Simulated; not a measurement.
# Structure of CsBr

CsBr, cubic, space group Pm3̄m (No. 221); a = 4.386 Å. Cell and atoms were relaxed with PBE.

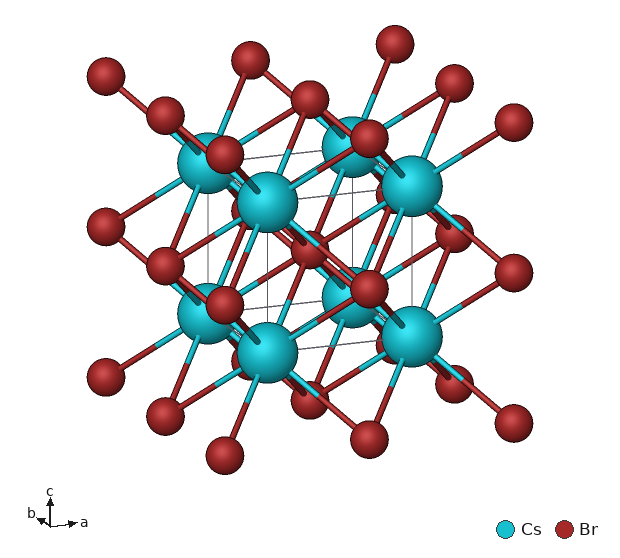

Atoms beyond the cell are drawn where they complete the neighbours of those inside.

**By how many Br atoms is Cs surrounded, and in which shape?** Eight Br, at the corners of a regular cube, 3.80 Å away.

**And seen from Br: to which atoms is it bound?** To eight Cs.

**Which formula do these two numbers give?** Each Cs has 8 bonds to Br and each Br has 8 to Cs, so there is 8/8 = 1 Br for each Cs: CsBr.

Measured cost: 1.5 s on 1 thread of AMD EPYC 9R45 (Zen 5), shared host (cell relaxation, PBE, CsBr, 2 atoms, k-mesh 6×6×6, cutoff 420 eV).
